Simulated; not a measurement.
InSe

```yaml
crystal:
  lattice:
    - [0.00000, -4.11074, 0.00000]
    - [-5.87577, 2.05537, 0.00505]
    - [3.21034, 0.00000, -8.54075]
  atoms:
    - { symbol: In, position: [0.17827, 0.25028, 0.22427] }
    - { symbol: In, position: [0.05017, 0.20660, 0.74685] }
    - { symbol: In, position: [0.82173, 0.74972, 0.77573] }
    - { symbol: In, position: [0.94983, 0.79340, 0.25315] }
    - { symbol: Se, position: [0.29736, 0.67802, 0.94226] }
    - { symbol: Se, position: [0.39328, 0.70325, 0.42031] }
    - { symbol: Se, position: [0.70264, 0.32198, 0.05774] }
    - { symbol: Se, position: [0.60672, 0.29675, 0.57969] }
```

Space group P-1; a point of a scan over the structure, not its minimum; not relaxed (largest force 0.4 eV/Å); PAW files of the earlier set (soft_1).

Method: DFT PBEsol, scalar-relativistic, plane waves, PAW.

The density is the valence pseudo-density of a PAW calculation; it isn't the true density close to the nuclei.

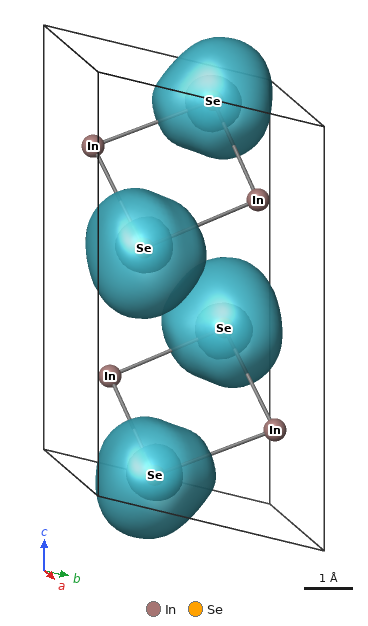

Figure 1. Isosurface of the ELF at 0.65 (cyan), seen slightly off an axis. Only the valence region is drawn (cores and ρ < 0.01 e/Å³ removed). Sticks mark near contacts.

**Describe the localisation domains.**

The surface consists of four regions wrapped around Se (the valence shell of each), counted in one cell of 8 atoms. Any copies at cell faces, edges or corners count once. Along the contacts the grid gives the following. In–Se (2.63 Å): the ELF is about 0.50 at the midpoint. In–In (2.79 Å): the ELF reaches about 0.55 near the midpoint.

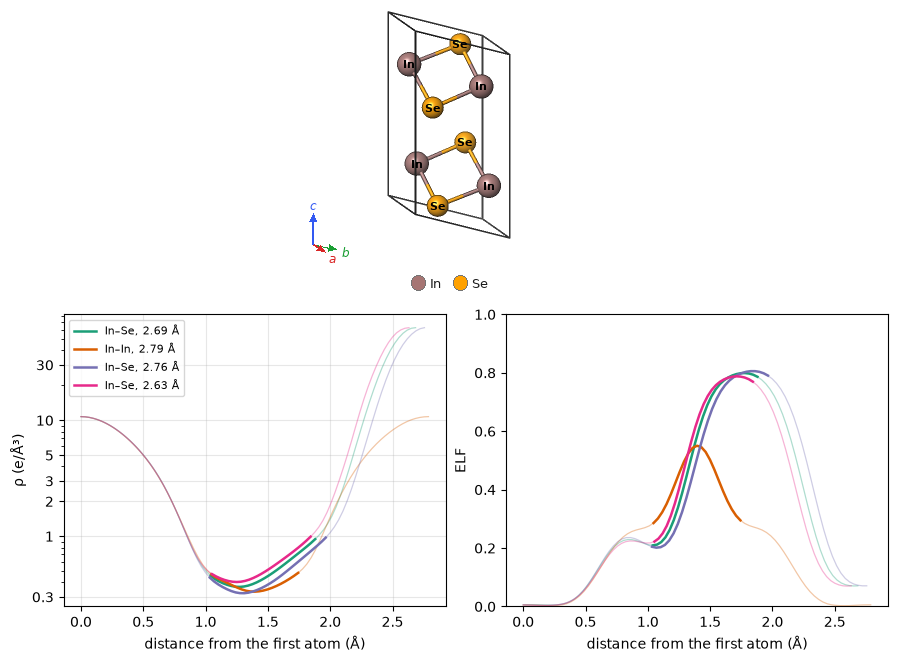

Figure 2. Valence charge density (pseudo) and electron localisation function along straight lines between neighbouring atoms. Thin, pale parts lie inside the atomic spheres. The structure is drawn too.

**Compare the contacts.**

In–Se (2.69 Å): the density is about 0.38 e/Å³ at the midpoint; the ELF is about 0.50 at the midpoint.
In–In (2.79 Å): the density is about 0.33 e/Å³ at the midpoint; the ELF reaches about 0.55 near the midpoint.
In–Se (2.76 Å): ρ is about 0.33 e/Å³ halfway; the ELF is about 0.50 at the midpoint.
In–Se (2.63 Å): ρ at the midpoint is about 0.41 e/Å³; the ELF is about 0.50 at the midpoint.

**Does the calculation make it a metal, or give it a gap?**

It is gapped, with a Kohn–Sham gap of 0.71 eV on the k-point mesh (the band edges may lie off the mesh, which would make the gap smaller).

The PBEsol single point behind this (8 atoms in its input) needed 33 s (wall time) on 4 threads of Arm Neoverse V2, with a peak memory of 1.5 GiB. Launch command: `dft run input.yaml --threads 4 --pin off --max-ram 8192MiB --backend cpu --events-out ev --progress --plain --runs-dir out`. The host was shared with other jobs. The program was a development build.
